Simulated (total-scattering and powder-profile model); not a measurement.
# Small-angle scattering by a nanoparticle of MoF₆

A sphere 3 nm across, with 791 atoms, was cut from crystalline MoF₆, and its scattering of X-rays was summed over all pairs of atoms. It lies in vacuum.

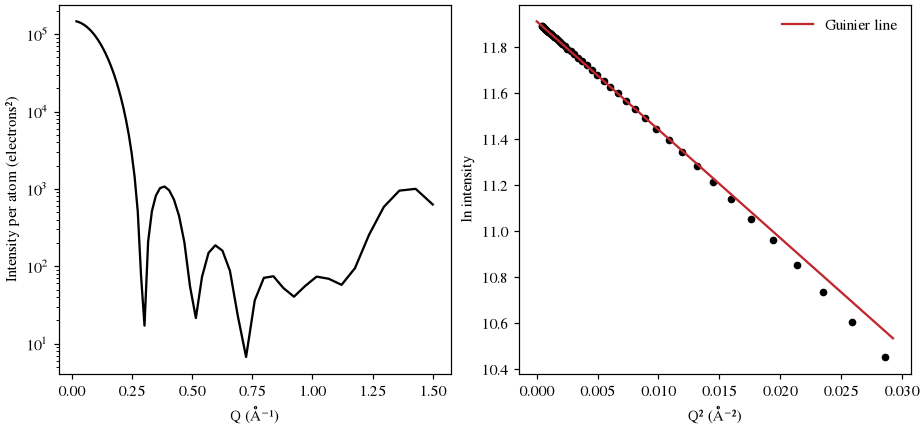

At small Q the intensity follows exp(−Q²R_g²/3). The slope of ln I against Q² is −47.1 Å², so R_g = √(3 × 47.1) = 11.9 Å; the atoms' positions give 11.7 Å. For a smooth sphere R_g = √(3/5) R, 11.6 Å for the radius of 15 Å. The first minimum, at 0.30 Å⁻¹, tells the size too: a sphere has it where QR = 4.49, so R = 14.9 Å. The structure is taken as given: this run doesn't tell whether it is the form that the compound takes at room conditions.

Unless a measurement is named, the values are calculated.
